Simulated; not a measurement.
# Formation energy and levels of the interstitial B_i (void) in Al2O3 (R-3c)

Charge states of B_i (void) in Al2O3 (R-3c), set against the band edges. Model: a cell of 80 host atoms with 1 B put in.

Method: place-levels on PBEsol runs: charge-transition levels and formation energies with image-charge correction and potential alignment at the atomic sites; PAW set soft_1.

**Measured values to reproduce.**

“Multi-petahertz electron interference in Cr:Al2O3 solid-state material” (2018, pmc:5906618) quotes from earlier work for Al2O3, alpha (corundum) (high-purity reference sample): band gap (optical band gap of host from absorption) 8.7 eV [literature value quoted for a high-purity sample; optical absorption edge, temperature …].

Most raw output is cut from this account.

## Step 1: The structure

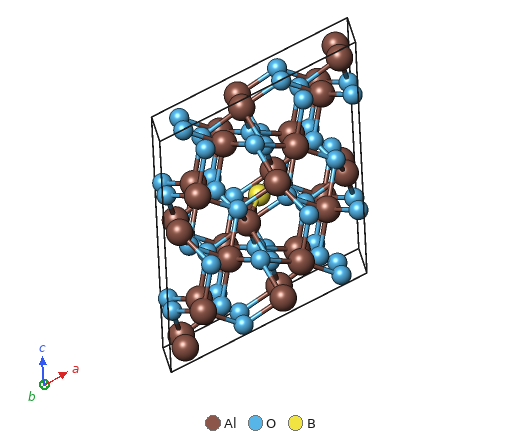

Start, viewed slightly off an axis; aluminium brown, oxygen blue, boron yellow. Bonds to atoms that aren't drawn are left out.

The cell holds 81 atoms: 32 Al, 48 O and 1 B. Cell: a = 10.278 Å, b = 10.278 Å, c = 10.278 Å, α = 55.3°, β = 55.3°, γ = 55.3°. It derives from Al2O3 (space group R-3c). Nearest the centre at fractional (0.495, 0.496, 0.009): B81 at 0.00 Å, Al63 at 1.93 Å, Al12 at 1.93 Å, O47 at 1.93 Å, O10 at 1.93 Å, O59 at 1.98 Å, O28 at 1.98 Å, O75 at 2.04 Å.

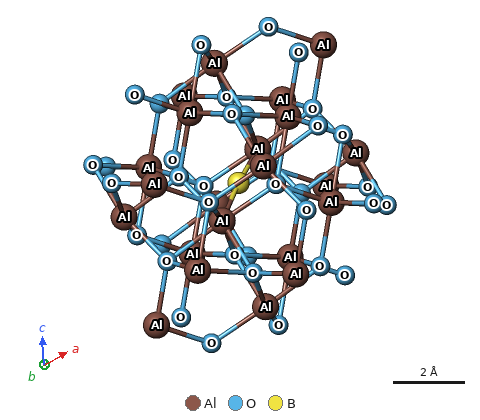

The atoms within 5 Å of the centre.

Coordinates:

Known beforehand: the electronic dielectric constant, (3.29, 3.29, 3.26), and the static one, (9.66, 9.66, 11.75), from a response run on this crystal (DFPT, PBEsol) at that run's own cell.

The cell's shortest repeat is 9.5 Å.

## Step 2: Charge states

A transition level is the Fermi level at which two charge states cost the same, so each charge needs its own total energy, at its own relaxed structure.

Each atom starts 0.05 Å or so off its site in a random direction. Forces are taken at one point at (¼, ¼, ¼). The cell holds 1 electron more than the neutral one, with a uniform background that keeps it neutral on the whole.

The sampling was tested on the host first: at the k-points planned (1x1x1 shifted 0.25 0.25 0.25) its energy lies 0.004 eV an atom from the dense-mesh value, under the bound of 0.02 eV set for this test; that bounds the host's error, not the defect's.

One state's input; the others differ in charge, spin, start and seed, and in occupations where the table says so.

Input file qm1.relax/input.yaml:

```yaml
crystal:
  lattice:
    - [2.38665266, 1.37793456, 4.33762254]
    - [-2.38665266, 1.37793456, 4.33762254]
    - [0.0, -2.75586912, 4.33762254]
  atoms:
    - { symbol: Al, position: [0.6479532, 0.6479532, 0.6479532] }
    - { symbol: Al, position: [0.8520468, 0.8520468, 0.8520468] }
    - { symbol: Al, position: [0.1479532, 0.1479532, 0.1479532] }
    - { symbol: Al, position: [0.3520468, 0.3520468, 0.3520468] }
    - { symbol: O, position: [0.44416831, 0.05583169, 0.75] }
    - { symbol: O, position: [0.94416831, 0.25, 0.55583169] }
    - { symbol: O, position: [0.05583169, 0.75, 0.44416831] }
    - { symbol: O, position: [0.75, 0.44416831, 0.05583169] }
    - { symbol: O, position: [0.25, 0.55583169, 0.94416831] }
    - { symbol: O, position: [0.55583169, 0.94416831, 0.25] }
  supercell: [2, 2, 2]
  defects:
    - { interstitial: { symbol: B, position: [0.494839, 0.495925, 0.009237] } }
total_charge: -1
basis:
  ecutwfc: 420
  xc_grid: 2
hamiltonian:
  xc: pbesol
  pseudopotentials: { kind: paw, paw: { folder: soft_1 }, xc_functional: pbe }
kpoints:
  mp_grid: { grid: [1, 1, 1], shift: [0.25, 0.25, 0.25] }
scf:
  occupations: { method: fixed }
  max_iter: 60
output:
  forces: true
  charged_corrections: { epsilon: [3.29, 3.29, 3.26], static_epsilon: [9.66, 9.66, 11.75] }
relax:
  f_tol: 0.02
  max_steps: 80
  random_displacement: { amplitude: 0.05, seed: 5882 }
checkpoint:
  write: "../qm1.relax.run"
  compress: false
  write_wavefunctions: true
  write_every: 100000
```

Run with:

```
$ dft run input.yaml --threads 4 --pin off --max-ram 7536MiB --backend cpu --events-out ev --progress --plain --runs-dir out
```

Defect states can disperse in a cell of this size, so the energy is taken again at a 2×2×2 shifted mesh, on the relaxed structure.

The run of this state that the levels use, under PBEsol:

Input file qm1.point/input.yaml:

```yaml
crystal:
  checkpoint: "../qm1.relax.run"
  host: checkpoint
total_charge: -1
basis:
  ecutwfc: 420
  xc_grid: 2
hamiltonian:
  xc: pbesol
  pseudopotentials: { kind: paw, paw: { folder: soft_1 }, xc_functional: pbe }
kpoints:
  mp_grid: { grid: [2, 2, 2], shift: [0.5, 0.5, 0.5] }
scf:
  occupations: { method: fermi_dirac, width: 0.01 }
  max_iter: 60
output:
  forces: true
  eigenvalues: true
  charged_corrections:
    epsilon: [3.29, 3.29, 3.26]
    static_epsilon: [9.66, 9.66, 11.75]
    defect_position: [0.494839, 0.495925, 0.009237]
  eigenstates: { localisation: true }
  populations: true
  band_densities: [{ bands: [v1, v1] }, { bands: [c1, c1] }]
  write_density: true
  write_potential: true
  volumetric_format: npy
checkpoint:
  read: "../qm1.relax.run"
  write: "../qm1.point.run"
  compress: false
  write_wavefunctions: false
  write_every: 100000
```

Relaxations under PBEsol at one point at (¼, ¼, ¼); times on 4 threads of Arm Neoverse V1, shared host:

| charge | moment (μB) | occupations | outcome | steps | largest displacement against the far atoms (Å) | time |
| --- | --- | --- | --- | --- | --- | --- |
| −1 | 0 | fixed | converged | 33 | 1.52 | 4.2 min |
| 0 | 1 | fixed | converged | 18 | 0.77 | 5.4 min |
| +1 | 0 | fixed | converged | 14 | 0.73 | 1.9 min |
| +2 | 1 | fixed | converged | 12 | 0.64 | 3 min |

Single points under PBEsol at a 2×2×2 shifted mesh; times on 4 threads of Arm Neoverse V1, shared host:

| charge | moment (μB) | occupations | outcome | time |
| --- | --- | --- | --- | --- |
| −1 | 0 | fermi-dirac | converged | 68 s |
| 0 | 1 | fermi-dirac | converged | 2.3 min |
| +1 | 0 | fermi-dirac | converged | 69 s |
| +2 | 1 | fermi-dirac | converged | 2.6 min |

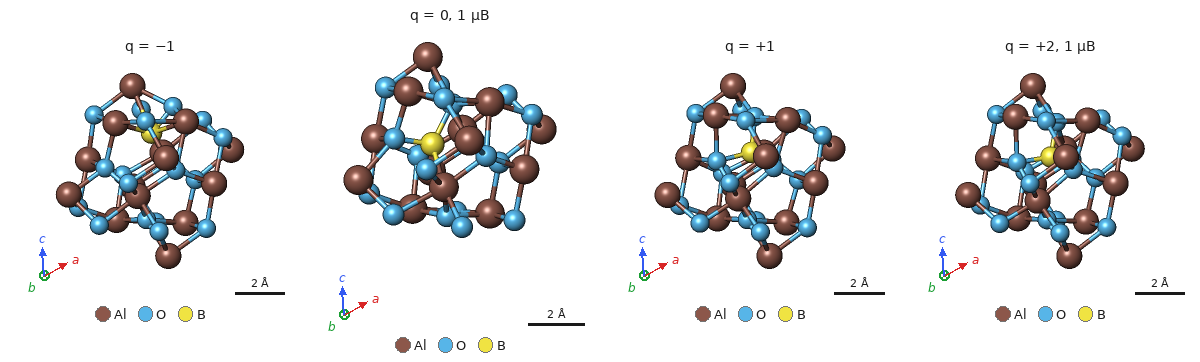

The structures near the centre after relaxation with PBEsol, by charge.

Distances (Å) from B81 to the nearest atoms after relaxation with PBEsol:

| charge | moment (μB) | 1. | 2. | 3. | 4. | 5. | 6. |
| --- | --- | --- | --- | --- | --- | --- | --- |
| −1 | 0 | O 1.40 | Al 1.94 | Al 2.02 | Al 2.16 | Al 2.28 | O 2.48 |
| 0 | 1 | O 1.46 | O 1.61 | Al 1.95 | Al 2.26 | Al 2.30 | Al 2.40 |
| +1 | 0 | O 1.47 | O 1.57 | O 1.61 | Al 1.98 | Al 2.36 | Al 2.37 |
| +2 | 1 | O 1.46 | O 1.48 | O 1.50 | Al 2.20 | Al 2.26 | Al 2.37 |

## Step 3: Placing the levels, PBEsol

A charged cell interacts with its images and the background, and its potential has another zero than the host's. place-levels removes the first by a point-charge model, screened by the static dielectric constant since the ions have relaxed around the charge, and the second by comparing potentials at atoms far from the defect.

The host is a run of the defect-free crystal in the same cutoffs, grids and k-points, so that basis and sampling errors cancel in part in the differences. The host is run in a cell of 10 atoms on a matching mesh. Its band edges are searched through the zone by a band path, so the gap is smaller than, or equal to, that on the mesh. Chemical potentials are energies per atom of B (alpha-rhombohedral (B12)), run with the same functional and cutoff.

Input file levels.point.yaml:

```yaml
host:
  run: host.point.run
states: [qm1.point.run, q0_M1.point.run, qp1.point.run, qp2_M1.point.run]
geometry_from:
  qm1.point.run: qm1.relax.run
  q0_M1.point.run: q0_M1.relax.run
  qp1.point.run: qp1.relax.run
  qp2_M1.point.run: qp2_M1.relax.run
  host.point.run: host.relax.run
chemical_potentials:
  B:
    energy: -152.669504
    dataset: <sha256 of the dataset>
epsilon: [3.29, 3.29, 3.26]
static_epsilon: [9.66, 9.66, 11.75]
vertical:
  - { from: qm1.point.run, to: qm1.point_neutral.run }
  - { from: qp1.point.run, to: qp1.point_neutral.run }
  - { from: qp2_M1.point.run, to: qp2_M1.point_neutral.run }
```

Run with:

```
$ dft place-levels levels.point.yaml -- --threads 4 --pin off --max-ram 7536MiB
```

The job ended after 0.5 s (4 threads of Arm Neoverse V1, shared host).

Levels between the charges placed, in eV above the valence top:

|  | gap (eV) | (+2/+1) | (+1/0) | (0/−1) |
| --- | --- | --- | --- | --- |
| PBEsol | 6.04 | 3.40 | 5.72 | 4.26 |

Corrections by state:

| charge | moment (μB) | image terms and alignment (eV) | band filling (eV) | ε used | over the lowest of its charge, as the program ranks them, band filling apart (eV) |
| --- | --- | --- | --- | --- | --- |
| +2 | 1.0 | 1.091 | - | principal values (9.66, 9.66, 11.75) | 0.000 |
| +1 | 0.0 | 0.327 | - | principal values (9.66, 9.66, 11.75) | 0.000 |
| 0 | 1.0 | 0.000 | - | - | 0.000 |
| −1 | 0.0 | 0.055 | - | principal values (9.66, 9.66, 11.75) | 0.000 |

The charged structures listed were also run neutral, and place-levels reads from each pair, by the potential or the spins, how wide the charge is by which they differ; that can be the carrier of either run.

| charge | rms radius (Å) | spread where it is widest against the cell (Å) | wide from (Å) | reading |
| --- | --- | --- | --- | --- |
| +2 | 3.3 | 1.99 | 1.36 | wide |
| +1 | 4.7 | 2.80 | 1.36 | wide |
| −1 | 1.6 | 1.01 | 1.36 | narrow |

The neutral runs of these pairs need not share the spin of the lowest neutral state, and very wide values only mean spread over the cell.

From the program's caveats on the states, each cut to its opening words:

- charge +2 (1 μB): it parts from the run at its places by a charge that spreads by about 2 Å along one vector (1.4 Å or more is wide), by its potential at epsilon [3.29, 3.29, [...]
- charge +2 (1 μB): its displacements don't fall off away from the defect: farther atoms stand 0.03 Å off the host's places
- charge +1: it parts from the run at its places by a charge that spreads by about 2.8 Å along one vector (1.4 Å or more is wide), by its potential at epsilon [3.29, 3.29, [...]
- charge +1: its displacements don't fall off away from the defect: farther atoms stand 0.037 Å off the host's places
- charge 0 (1 μB): its displacements don't fall off away from the defect: farther atoms stand 0.032 Å off the host's places
- charge −1: its alignment with the host at atomic sites is doubtful: the mean over the far sites moves by -0.0674 eV from their farther parts to their nearer, more than [...]
- charge −1: the far atoms show a dipole or second moment of the defect's charge, for which the correction takes or leaves out 0.056 eV: further moments aren't read, and [...]
- charge −1: its displacements don't fall off away from the defect: farther atoms stand 0.039 Å off the host's places

The host's formation energy from the elements is -3.093 eV per atom; it sets how far the chemical potentials can move.

Limit set by the element alone; other compounds of these elements are not counted. Chemical potentials from the elements' reference states: Al 0.00 eV, O -5.15 eV, B 0.00 eV. Formation energy by charge state (Al-rich; gap 6.04 eV):

| charge | at valence top (eV) | at conduction bottom (eV) | correction included (eV) |
| --- | --- | --- | --- |
| +2 | -0.27 | 11.81 | 1.09 |
| +1 | 3.13 | 9.17 | 0.33 |
| 0 | 8.86 | 8.86 | 0.00 |
| −1 | 13.12 | 7.08 | 0.05 |

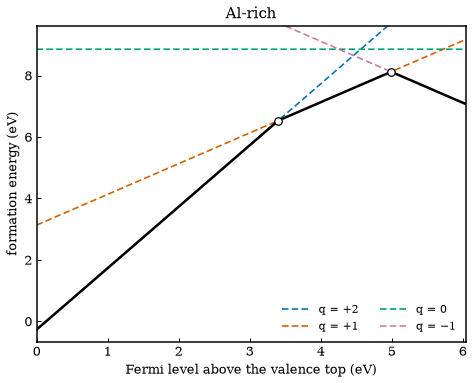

Formation energy against Fermi level; the thick line follows the lowest charge state and circles mark the transition levels.

Limit set by the element alone; other compounds of these elements are not counted. Chemical potentials from the elements' reference states: O 0.00 eV, Al -7.73 eV, B 0.00 eV. Formation energies (O-rich), with the Fermi level at the valence top and at the conduction bottom (gap 6.04 eV):

| charge | at valence top (eV) | at conduction bottom (eV) | correction included (eV) |
| --- | --- | --- | --- |
| +2 | -0.27 | 11.81 | 1.09 |
| +1 | 3.13 | 9.17 | 0.33 |
| 0 | 8.86 | 8.86 | 0.00 |
| −1 | 13.12 | 7.08 | 0.05 |

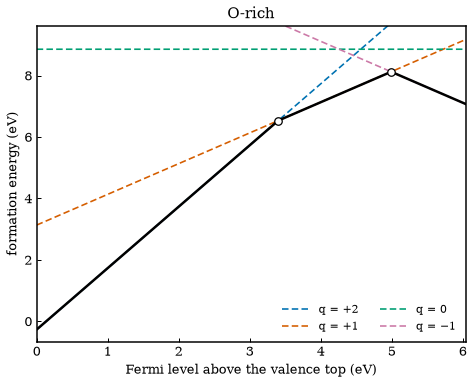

Formation energy against Fermi level; the thick line follows the lowest charge state and circles mark the transition levels.

## Step 4: Effect of the sampling

The relaxations' own energies give the levels at their sampling, for comparison.

Input file levels.relax_mesh.yaml:

```yaml
host:
  run: host.relax.run
states: [qm1.relax.run, q0_M1.relax.run, qp1.relax.run, qp2_M1.relax.run]
chemical_potentials:
  B:
    energy: -152.669504
    dataset: <sha256 of the dataset>
```

Run with:

```
$ dft place-levels levels.relax_mesh.yaml -- --threads 4 --pin off --max-ram 7536MiB
```

Elapsed: 0.15 s, on 4 threads.

Levels between neighbouring charges, in eV above the valence top:

|  | gap (eV) | (+2/+1) | (+1/0) | (0/−1) |
| --- | --- | --- | --- | --- |
| one point at (¼, ¼, ¼) | 6.04 | 3.36 | 5.70 | 4.28 |
| a 2×2×2 shifted mesh | 6.04 | 3.40 | 5.72 | 4.26 |

Going from one point at (¼, ¼, ¼) to a 2×2×2 shifted mesh moves the levels that carry no band-filling term by up to 0.04 eV and formation energies against the elements by up to 0.09 eV.

## Step 5: What came out

| Item | Value |
| --- | --- |
| gap of the host | 6.04 eV (PBEsol) |
| level (plus 2/plus 1) | 3.40 eV above the valence top |
| level (plus 1/0) | 5.72 eV above the valence top, not a change between lowest states |
| level (0/minus 1) | 4.26 eV above the valence top, not a change between lowest states |
| level (plus 1/minus 1) | 4.99 eV above the valence top |
| lowest of the charges placed, just above the valence top (0.02 eV) | +2 |
| lowest of the charges placed, just below the conduction bottom (0.02 eV) | −1 |
| lowest formation energy at mid-gap of the charges run, Al-rich | 5.77 eV |
| lowest formation energy at mid-gap of the charges run, O-rich | 5.77 eV |

**Reading.** Of the charges placed (−1, 0, +1 and +2), the lowest changes at 3.40 eV (+2/+1) and 4.99 eV (+1/−1) above the valence top, in a gap of 6.04 eV. (+1/−1) passes over charge 0, which lies 0.73 eV above the two there; a lower structure or spin state of it, if missed, would change that. Charges above +2 and below −1 were not placed, so these runs say nothing of levels that involve them. States placed: +2 at 1 μB; +1 at 0 μB; 0 at 1 μB; −1 at 0 μB. Other spin states or structures, where not listed, weren't placed. At charge −1 the atom put in ends up to 1.5 Å from its starting place, so the name tells the start alone and the levels can join different sites. B is taken at its element; compounds, which aren't counted here, bound the chemical potentials and would shift these formation energies. Going from one point at (¼, ¼, ¼) to a 2×2×2 shifted mesh moves the levels that carry no band-filling term by up to 0.04 eV and formation energies against the elements by up to 0.09 eV. The program doubts the alignment of potentials for at least one state, a sign that the cell is small. What this leaves open: PBEsol makes the gap too small and tends to spread out bound carriers; where a gas molecule sets a chemical potential or the host's formation energy, its binding is uncorrected.

Comparison with the measured values:

```
                                                                                                 quantity  measured           PBEsol
band gap (least gap of the host; the measured gap is an optical one, which needn't be the least gap) (eV)       8.7  6.04 (-2.66 eV)
```

Measured values from pmc:5906618 (2018).

**Verdict.** The band gap is off by -2.66 eV: a clear miss. Local and semilocal functionals usually give gaps below the measured ones. An optical gap can lie under the band gap by the exciton's binding. Zero-point and thermal motion shift the measured gap.

[Logs are printed without paths, hosts, clocks, repeated set-up lines and the standing remarks that a program may print on its own settings, such as how far it seeks lower states.]

[Hosts, paths, dates, database ids (printed as entryN), source tags and the programs' standing remarks are cut or masked in the printed files.]

[Where a table of states has a column of steps, it counts the stored structures, which are thinned; the runs took as many ionic steps or more.]

[A defect's name tells the site on which it was built; relaxed atoms can leave that site.]

[For some hosts the program warned that the k-mesh of the response run may be too coarse for force constants and the static dielectric constant; such warnings are not shown here.]
